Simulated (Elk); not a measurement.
## BaF2 (Fm-3m): ε∞ against volume

The cell of BaF2 (Fm-3m) is scaled evenly and the response computed anew at each volume, on one mesh. The atoms keep their fractional positions.

Cell: a, b, c = 4.384, 4.384, 4.384 Å (primitive vectors), 3 atoms.

Method: Elk 11.2.3 (patched build), LDA, independent particles, k-mesh 9×9×9, Lorentzian half width 0.15 eV.

Launch of the response step: `OMP_NUM_THREADS=4 elk`. The series took 2.2 min in all, its band step included, on 4 threads of Arm Neoverse N1, on a shared host.

| V/V₀ | V (Å³, primitive cell) | ε∞ |
| --- | --- | --- |
| 0.94 | 56.01 | 2.5892 |
| 0.96 | 57.20 | 2.5654 |
| 0.98 | 58.39 | ? |
| 1.00 | 59.58 | 2.5204 |
| 1.02 | 60.78 | 2.4991 |
| 1.04 | 61.97 | 2.4786 |
| 1.06 | 63.16 | 2.4589 |

For small changes the quantity should be close to linear in ln V.

Working, on the rows shown:

| x = ln(V/V₀) | y = ε∞ |
| --- | --- |
| -0.0618754 | 2.5892 |
| -0.040822 | 2.5654 |
| 0 | 2.5204 |
| 0.0198026 | 2.4991 |
| 0.0392207 | 2.4786 |
| 0.0582689 | 2.4589 |

Means: x̄ = 0.0024325, ȳ = 2.5186. Σ(x − x̄)(y − ȳ) = -0.01171, Σ(x − x̄)² = 0.01079. Slope = -0.01171 / 0.01079 = -1.086; intercept = ȳ − slope · x̄ = 2.5212. The line misses the rows shown by at most 0.00094.

Fill in the last column of the withheld row.

At x = -0.020203 the line gives y = 2.5432. The run gave 2.5425, so the interpolation is off by 0.00068, 0.5 % of the range in the table.

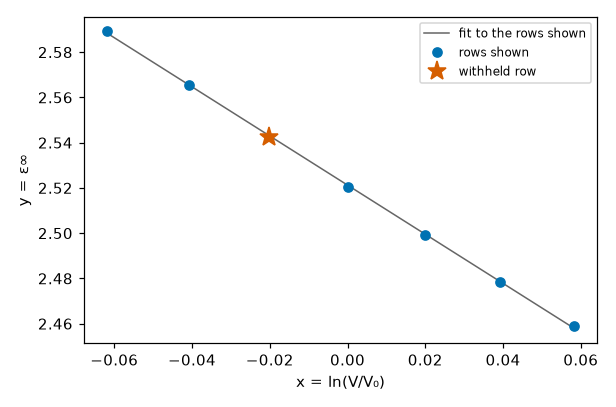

Between the rows on either side of x = 0 the slope is (2.4991 − 2.5425) / (0.019803 − (-0.020203)) = -1.085. So d ln ε∞/d ln V = -0.43 at V₀: ε∞ rises under slight compression. Fixed polarisabilities with Lorentz local fields (Clausius-Mossotti) would give −(ε − 1)(ε + 2)/3ε = -0.91, so the polarisability itself falls as the cell is compressed. Excitons are left out and so are local fields; LDA gaps are as a rule too small. The values come from a sum over the points of one k-mesh and carry its error, which grows as the direct gap shrinks. Spin-orbit coupling is left out.
